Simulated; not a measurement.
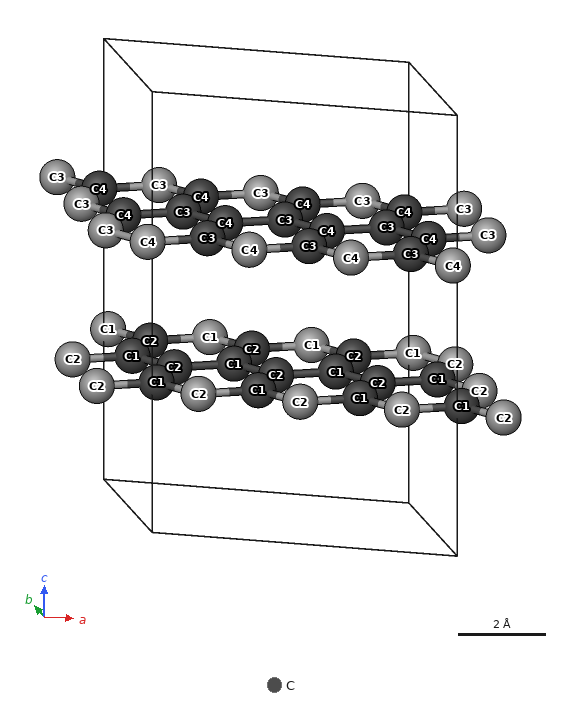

The starting structure (ball-and-stick view of the 3 × 2 repeat of the cell, with the vacuum cut short, seen slightly off an axis; neighbours outside the cell are drawn fainter; atoms are numbered from 1 in the order of the input).

Geometry relaxation of C

The run: geometry relaxation of C (slab, 4 atoms in the cell). Method and program: DFT PBE+D3(BJ), scalar-relativistic, plane waves, PAW, no spin polarisation.

The structure derives from a Materials Project entry. It belongs to a series of runs on one base structure; here: clean surface, atoms relaxed. Figures and captions count atoms from 1; the log counts them from 0 in places.

The input:
```yaml
crystal:
  lattice:
    - [2.45609594, 0.0, 0.0]
    - [-1.22804797, 2.12706182, 0.0]
    - [0.0, 0.0, 21.541620293]
  atoms:
    - { symbol: C, position: [0.08337946, 0.16675892, 0.4177958704] }
    - { symbol: C, position: [0.41662054, 0.83324108, 0.4177958704] }
    - { symbol: C, position: [0.58337946, 0.16675892, 0.5822041296] }
    - { symbol: C, position: [0.91662054, 0.83324108, 0.5822041296] }
basis:
  ecutwfc: 600.0
  fft_grid_basis: typed
kpoints:
  mp_grid: { grid: [12, 12, 1] }
hamiltonian:
  xc: pbe
  dispersion: d3bj
scf:
  occupations: { method: gaussian, width: 0.05 }
output:
  forces: true
  eigenvalues: true
efield:
  axis: 3
  dipole_correction: true
  ramp_width: 0.04
relax:
  adjacent_minimum: "off"
  f_tol: 0.04
  max_steps: 40
```

Hardware: 1 thread of AMD EPYC (Zen 5), 32 GiB of memory available, shared host.

Command:
```bash
dft run input.yaml --threads 1 --pin off --max-ram 2211MiB --backend cpu --events-out ev --progress --plain --runs-dir out
```

What the program printed:
```
Engine: dft, x86_64-unknown-linux-gnu
Pseudopotentials: kind: paw
Pseudopotential: C, paw, valence charge 4, recommended cutoff 420 eV (normal), C.paw
Functional definition: PBE
  parameter kappa = 0.804
  parameter beta = 0.06672455060314922
  exchange = pbe_x(kappa = kappa, mu = beta*pi^2/3)
  correlation = pbe_c(beta = beta)
Crystal: 4 atoms, lattice volume = 112.539 Å³
Basis set: ecut = 600 eV, 3687 PW (Γ), exchange–correlation on 40×40×360 points (8 copies of the dense FFT grid, shifted against one another)
Bands: 12, of which v1, the nominal top of the filled ones, is band 8 counted from 1 (7 counted from 0)
Symmetry: 4 space group operations
k-points: 43 of 144
Non-local potential: C, projectors of the file, l = 0: 2, l = 1: 2, l = 2: 1
PAW form: soft (Blöchl's): semilocal exchange-correlation on the pseudo side does not see the compensation charge
PAW one-centre angular grid: C, 110 points (default); XC on 64 Gauss nodes
Initial density: superposition of atomic densities (neutral atoms: chi_scale 0, normalization atom), corrected by the library's trained network
Initial wavefunctions: pseudopotential atomic-orbital guess
Functional: x = pbe(κ = 0.804, μ = 0.2195149727645171), c = pbe(β = 0.06672455060314922)
SCF iter   1: F=—  HF=-1004.220077 eV  |F-HF|=—  |Δ(HF+E_count)|=         —  Δρ=2.04e-3  dr2=4.98e-3  ethr=1.77e-3  p=0.000 e·Å  D=1.20e-13 V/Å  ΔV_dip=-0.00 eV  dr2_dipole=3.36e-8  V_vac-E_F(+/−)=4.39/4.39 eV  ⟨swp⟩=6.7  Hψ=3593  notcnv=0
efield: sawtooth ramp at fractional position 0.9800 (placed from the atoms, in the widest stretch of the axis that holds none; the zero of the levels goes with the place), width 0.0400; the density the first Hamiltonian is built on has a dipole p = 0.000 e·Å; the dipole correction subtracts the counter field D = 1.20e-13 V/Å, which shifts the + side's vacuum level by -0.00 eV against the − side's; the planar-averaged density in the ramp window peaks in size at 5.7e-6 e/Å³
preconditioner: auto → none  [insulator: Δε(μ)=0.160 eV  Ē_g=14.964 eV  σ=0.050 eV  W_gap=0.98  n_scr=12 (ndim 8)  ℏωp=14.0 eV  f_vac=0.659  D(μ)=0.05/eV (n_scr^D=0)  ε∞_Penn≈1.9]
SCF iter   2: F=—  HF=-1004.219992 eV  |F-HF|=—  |Δ(HF+E_count)|=   8.55e-5  Δρ=9.53e-4  dr2=7.69e-4  ethr=3.11e-5  p=-0.000 e·Å  D=-1.64e-4 V/Å  ΔV_dip=0.00 eV  dr2_dipole=1.46e-6  V_vac-E_F(+/−)=4.25/4.25 eV  ⟨swp⟩=2.6  Hψ=1328  notcnv=0
SCF iter   3: F=—  HF=-1004.220197 eV  |F-HF|=—  |Δ(HF+E_count)|=   2.05e-4  Δρ=4.05e-4  dr2=7.41e-4  ethr=4.81e-6  p=0.001 e·Å  D=1.43e-3 V/Å  ΔV_dip=-0.03 eV  dr2_dipole=1.08e-4  V_vac-E_F(+/−)=4.24/4.27 eV  ⟨swp⟩=2.3  Hψ=941  notcnv=0
SCF iter   4: F=—  HF=-1004.220349 eV  |F-HF|=—  |Δ(HF+E_count)|=   1.51e-4  Δρ=4.51e-4  dr2=2.32e-3  ethr=4.63e-6  p=-0.002 e·Å  D=-3.67e-3 V/Å  ΔV_dip=0.08 eV  dr2_dipole=6.72e-4  V_vac-E_F(+/−)=4.27/4.19 eV  ⟨swp⟩=2.0  Hψ=802  notcnv=0  recentre
SCF iter   5: F=—  HF=-1004.220133 eV  |F-HF|=—  |Δ(HF+E_count)|=   2.16e-4  Δρ=2.34e-4  dr2=1.71e-4  ethr=4.63e-6  p=0.000 e·Å  D=7.84e-4 V/Å  ΔV_dip=-0.02 eV  dr2_dipole=3.15e-5  V_vac-E_F(+/−)=4.23/4.25 eV  ⟨swp⟩=1.9  Hψ=564  notcnv=0
SCF iter   6: F=-1004.220216 eV  HF=-1004.220198 eV  |F-HF|=1.77e-5  |Δ(HF+E_count)|=   6.56e-5  Δρ=6.76e-5  dr2=1.01e-5  ethr=2.50e-7  p=0.000 e·Å  D=2.07e-4 V/Å  ΔV_dip=-0.00 eV  dr2_dipole=1.79e-6  V_vac-E_F(+/−)=4.23/4.24 eV  ⟨swp⟩=7.7  Hψ=3118  notcnv=0
SCF 1 converged in 6 iterations: F = -1004.220216 eV  dr2 = 1.01e-5
  greatest PAW one-centre occupation: 0.675 electrons in one spin orbital (limit 2), on the C atom at site 1 (counted from 0), in its partial waves of l = 0
relax step   1: F+E_penalty+E_count = -1004.22021580 eV  Δ(F+E_penalty+E_count) = +0.000e0 eV  max|allowed force component| = 2.621e-2 eV/Å  Δτ_max = 0.0000 Å  (6 SCF iters, dr2 threshold 4.00e-5 eV, accepted)
Initial density: handed on by an earlier stage of this run
Initial wavefunctions: those handed on with the density
iter 1 solved again at ethr=6.30e-8 eV; its pass at ethr=3.10e-3 eV (dr2=1.01e-5 eV) is discarded
SCF iter   1: F=—  HF=-1004.220187 eV  |F-HF|=—  |Δ(HF+E_count)|=         —  Δρ=6.76e-5  dr2=1.01e-5  ethr=6.30e-8  p=0.000 e·Å  D=2.07e-4 V/Å  ΔV_dip=-0.00 eV  dr2_dipole=1.78e-6  V_vac-E_F(+/−)=4.23/4.24 eV  ⟨swp⟩=1.0  Hψ=2064  notcnv=0
efield: sawtooth ramp at fractional position 0.9800 (handed on by an earlier solve), width 0.0400; the density the first Hamiltonian is built on has a dipole p = 0.000 e·Å; the dipole correction subtracts the counter field D = 2.07e-4 V/Å, which shifts the + side's vacuum level by -0.00 eV against the − side's; the planar-averaged density in the ramp window peaks in size at 1.9e-7 e/Å³
preconditioner: auto → none  [insulator: Δε(μ)=0.161 eV  Ē_g=14.927 eV  σ=0.050 eV  W_gap=0.98  n_scr=12 (ndim 8)  ℏωp=14.0 eV  f_vac=0.661  D(μ)=0.05/eV (n_scr^D=0)  ε∞_Penn≈1.9]
SCF iter   2: F=—  HF=-1004.220231 eV  |F-HF|=—  |Δ(HF+E_count)|=   4.45e-5  Δρ=1.15e-4  dr2=1.71e-4  ethr=6.30e-8  p=-0.001 e·Å  D=-9.91e-4 V/Å  ΔV_dip=0.02 eV  dr2_dipole=4.98e-5  V_vac-E_F(+/−)=4.24/4.22 eV  ⟨swp⟩=2.5  Hψ=967  notcnv=0
SCF iter   3: F=—  HF=-1004.220218 eV  |F-HF|=—  |Δ(HF+E_count)|=   1.35e-5  Δρ=4.29e-5  dr2=1.46e-5  ethr=6.30e-8  p=0.000 e·Å  D=2.51e-4 V/Å  ΔV_dip=-0.01 eV  dr2_dipole=3.88e-6  V_vac-E_F(+/−)=4.23/4.24 eV  ⟨swp⟩=2.3  Hψ=750  notcnv=0
SCF iter   4: F=—  HF=-1004.220220 eV  |F-HF|=—  |Δ(HF+E_count)|=   1.92e-6  Δρ=2.08e-5  dr2=3.15e-7  ethr=6.30e-8  p=0.000 e·Å  D=2.34e-5 V/Å  ΔV_dip=-0.00 eV  dr2_dipole=5.30e-8  V_vac-E_F(+/−)=4.23/4.23 eV  ⟨swp⟩=1.0  Hψ=516  notcnv=0
iter 5 did not close the SCF: its close was put off until two iterations running show no level that it waits for move by more than its bar (scf_convergence_deferred on its scf_iter line)
SCF iter   5: F=-1004.220225 eV  HF=-1004.220225 eV  |F-HF|=9.12e-8  |Δ(HF+E_count)|=   5.62e-6  Δρ=3.04e-6  dr2=5.77e-9  ethr=6.25e-10  p=0.000 e·Å  D=7.70e-6 V/Å  ΔV_dip=-0.00 eV  dr2_dipole=7.85e-10  V_vac-E_F(+/−)=4.23/4.23 eV  ⟨swp⟩=10.9  Hψ=3053  notcnv=0
iter 6 did not close the SCF: its close was put off until two iterations running show no level that it waits for move by more than its bar (scf_convergence_deferred on its scf_iter line)
SCF iter   6: F=-1004.220225 eV  HF=-1004.220225 eV  |F-HF|=2.07e-10  |Δ(HF+E_count)|=   9.47e-8  Δρ=4.79e-7  dr2=1.72e-10  ethr=3.61e-11  p=0.000 e·Å  D=5.62e-7 V/Å  ΔV_dip=-0.00 eV  dr2_dipole=1.49e-12  V_vac-E_F(+/−)=4.23/4.23 eV  ⟨swp⟩=4.5  Hψ=2259  notcnv=0
iter 7 did not close the SCF: its close was put off until two iterations running show no level that it waits for move by more than its bar (scf_convergence_deferred on its scf_iter line)
SCF iter   7: F=-1004.220225 eV  HF=-1004.220225 eV  |F-HF|=2.07e-10  |Δ(HF+E_count)|=  2.63e-11  Δρ=1.13e-7  dr2=9.84e-12  ethr=1.07e-12  p=0.000 e·Å  D=1.65e-7 V/Å  ΔV_dip=-0.00 eV  dr2_dipole=5.08e-14  V_vac-E_F(+/−)=4.23/4.23 eV  ⟨swp⟩=1.3  Hψ=1730  notcnv=0
SCF iter   8: F=-1004.220225 eV  HF=-1004.220225 eV  |F-HF|=1.36e-11  |Δ(HF+E_count)|=  2.02e-10  Δρ=3.62e-8  dr2=1.07e-12  ethr=1.00e-12  p=-0.000 e·Å  D=-7.16e-8 V/Å  ΔV_dip=0.00 eV  dr2_dipole=2.10e-15  V_vac-E_F(+/−)=4.23/4.23 eV  ⟨swp⟩=1.3  Hψ=1383  notcnv=0
SCF 2 converged in 8 iterations: F = -1004.220225 eV  dr2 = 1.07e-12
relax step   2: F+E_penalty+E_count = -1004.22022538 eV  Δ(F+E_penalty+E_count) = -9.573e-6 eV  max|allowed force component| = 2.519e-2 eV/Å  Δτ_max = 0.0000 Å  (8 SCF iters, accepted)
```

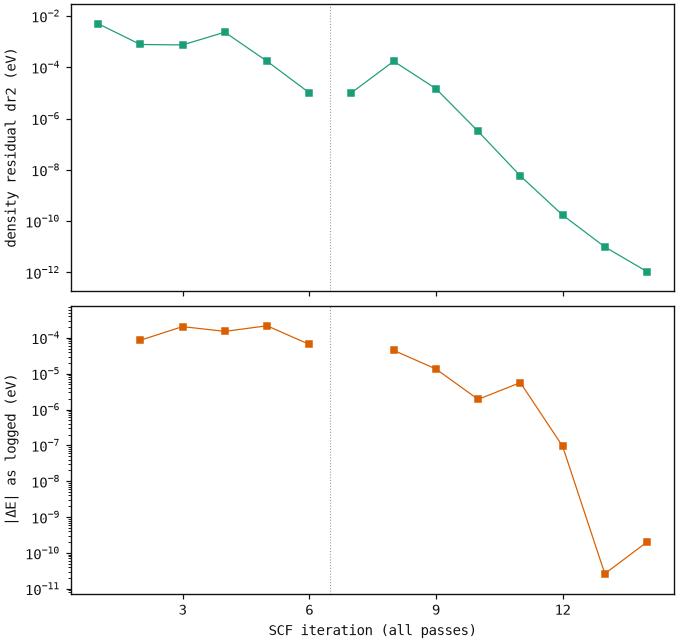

Convergence of the self-consistent field: density residual dr2 and size of the energy change against the SCF iteration. The dotted lines part the SCF passes of the relaxation: geometry steps, rejected trials and re-solves on a re-selected basis. The passes take 6 and 8 iterations.

```
SCF converged after 8 iterations
Free energy (F): -1004.220225 eV
Harris-Foulkes:  -1004.220225 eV  (|F-HF|=1.36e-11)
Internal energy: -1004.220166 eV  (E = F + TS)
E sigma→0 (E₀):  -1004.220196 eV
Entropy (-TS):   -0.000059 eV (-0.015 meV/atom)
Fermi energy:    -0.708771 eV
Dipole field:    D = 0.000000 V/Å  (p = 0.000000 e·Å, saw-weighted, corrected)
Work function:   Φ+ = 4.2341 eV   Φ− = 4.2341 eV
Levels:          The Fermi level and band energies are counted from a zero that moves with the ramp; work functions are not
--- Per-component energies (eV) ---
  E_band       = -158.237816
  E_kinetic    = 364.707925
  E_local      = -8607.187019  (includes V_loc(G=0)·N_el)
  E_nonlocal   = 109.674251
  E_hartree    = 4120.009300
  E_xc         = -192.255215
  E_vxc        = -238.032416  (∫ρ·V_xc dr)
  E_paw        = -397.547342  (= ΣΔE_a)
  E_vpaw       = -27.419182  (= ΣTr[D̂ρ^β])
  E_aug_tail   = 0.000005  (compensation charges beyond the density's cutoff)
  E_efield     = 0.000000  (sawtooth field / dipole correction)
  E_vefield    = 0.000000  (∫n·V_field dr)
  E_ewald      = 3598.840035
  E_disp       = -0.462107  (pairwise vdW)
  E_smearing   = -0.000059  (= −TS)
  E_closure    = -0.000000  (closes the sum)
  Σ components = -1004.220225   (vs F -1004.220225, Δ=0.00e0)
--- Forces (eV/Å), atoms counted from 1 ---
  atom   1  C      0.00000000    -0.02519448     0.01777242
  atom   2  C      0.00000000     0.02519448     0.01777242
  atom   3  C      0.00000000    -0.02519411    -0.01777118
  atom   4  C      0.00000000     0.02519411    -0.01777118
  max |Σ_I F_I| component: 2.48e-6 eV/Å
--- Band table (eV; the first three rows and the last of 43) ---
  k-point 0: bands = ["-20.3622", "-20.2652", "-8.7595", "-8.0276", "-3.7449", "-3.7415", "-3.7358", "-3.7257", "2.6417", "3.0402", "3.7599", "4.7204"]
  k-point 1: bands = ["-20.1967", "-20.1007", "-8.5594", "-7.8321", "-4.4003", "-4.3927", "-4.0797", "-4.0688", "2.8639", "3.2655", "3.9883", "4.9475"]
  k-point 2: bands = ["-19.7018", "-19.6088", "-7.9640", "-7.2515", "-6.0513", "-6.0338", "-4.8845", "-4.8718", "3.5303", "3.9404", "4.6736", "5.6282"]
  k-point 42: bands = ["-16.0353", "-15.9662", "-11.2818", "-11.2354", "-9.7418", "-9.7082", "-3.7267", "-3.2093", "1.9361", "2.3592", "8.5623", "8.8879"]
--- Relaxed structure (2 steps of the walk, 2 accepted, 0 SCFs on fresh bases) ---
  F+E_penalty+E_count = -1004.22022538 eV   max|allowed force component| = 2.519e-2 eV/Å
  atoms:
    - { symbol: C, position: [0.08337946000000002, 0.16675892000000003, 0.41779587039999994] }
    - { symbol: C, position: [0.41662054000000004, 0.8332410800000001, 0.41779587039999994] }
    - { symbol: C, position: [0.58337946, 0.16675892000000003, 0.5822041296] }
    - { symbol: C, position: [0.91662054, 0.8332410800000001, 0.5822041296] }
```

Trajectory as extended XYZ (Å, eV, eV/Å), 2 frames, from step=1 to step=2:
```
4
Lattice="2.4561 0.0000 0.0000 -1.2280 2.1271 0.0000 0.0000 0.0000 21.5416" Properties=species:S:1:pos:R:3:forces:R:3 step=1 energy=-1004.22022
C     0.0000    0.3547    9.0000    0.0000  -0.0262   0.0200
C     0.0000    1.7724    9.0000    0.0000   0.0262   0.0200
C     1.2280    0.3547   12.5416    0.0000  -0.0242  -0.0183
C     1.2280    1.7724   12.5416    0.0000   0.0242  -0.0183
4
Lattice="2.4561 0.0000 0.0000 -1.2280 2.1271 0.0000 0.0000 0.0000 21.5416" Properties=species:S:1:pos:R:3:forces:R:3 step=2 energy=-1004.22023
C     0.0000    0.3547    9.0000    0.0000  -0.0252   0.0178
C     0.0000    1.7724    9.0000    0.0000   0.0252   0.0178
C     1.2280    0.3547   12.5416    0.0000  -0.0252  -0.0178
C     1.2280    1.7724   12.5416    0.0000   0.0252  -0.0178
```

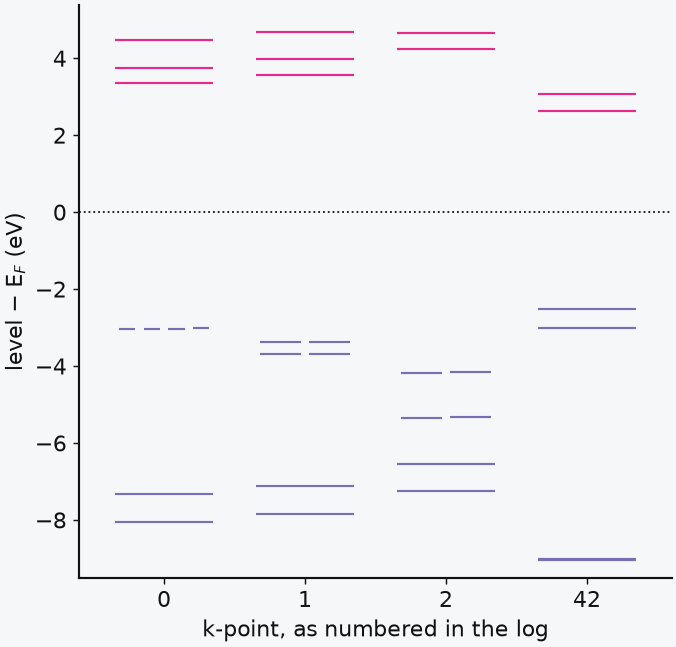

Kohn–Sham levels near the Fermi level (dotted) at the few k-points that the log prints; levels within 0.02 eV of each other stand side by side. Among these points the highest filled and lowest empty levels are 5.15 eV apart; the gap on the full mesh, 0.16 eV, has an edge at a point that isn't printed.

Results in brief:

| quantity | value |
| --- | --- |
| outcome | converged |
| electrons treated | 16 |
| free energy | −1004.2202 eV |
| work function, top face | 4.23 eV |
| work function, bottom face | 4.23 eV |
| Fermi energy | −0.709 eV |
| gap on the k-point mesh | 0.16 eV |
| final volume | 112.54 Å³ |
| work function (upper face) | 4.23 eV |
| largest force (length of the vector) at the end | 0.031 eV/Å |
| wall time | 6.9 s |
| peak memory | 0.47 GiB |
